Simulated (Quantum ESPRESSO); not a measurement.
# Where the states of square CdCl₂ monolayer lie

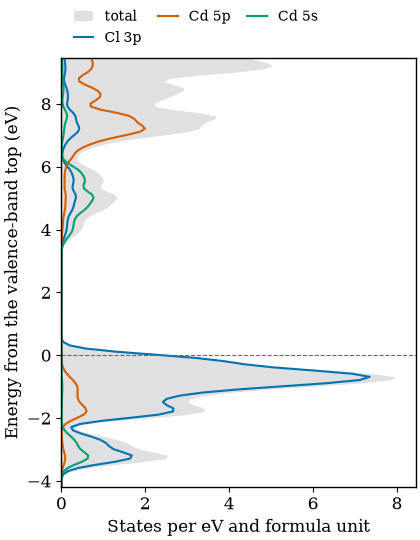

Square CdCl₂ monolayer, with a = 3.887 Å in the plane. Calculated in Quantum ESPRESSO with the PBEsol functional (a plane-wave cutoff of 544 eV and 8 × 8 × 1 k-points). The curves are smoothed (Gaussian, σ = 0.15 eV). Zero is the top of the valence band.

At the top of the valence band, within 1 eV of its edge, the states are nearly all Cl 3p (93 %). Above the gap of 3.7 eV, the first 1.5 eV of empty states are a mix of Cd 5s (57 %) and Cl 3p (26 %). The highest peak of filled states in the plot, at about −0.7 eV, is almost purely Cl 3p (92 %).

PBEsol as a rule gives too small a gap.

Wall times in the study that this comes from, which may hold more runs than are used here (PBEsol, CdCl2, 3 atoms, k-mesh 8×8×1, cutoff 544.2 eV), all on 4 MPI ranks of Arm Neoverse V1, shared host:

| program | run | wall time |
| --- | --- | --- |
| Quantum ESPRESSO's pw.x | SCF | 27 s |
| Quantum ESPRESSO's projwfc.x | projections | 1.1 s |

Each time is that of one step. Some steps read the files of earlier runs, which need not all be listed here.

[This study's Quantum ESPRESSO runs used version 7.5.]
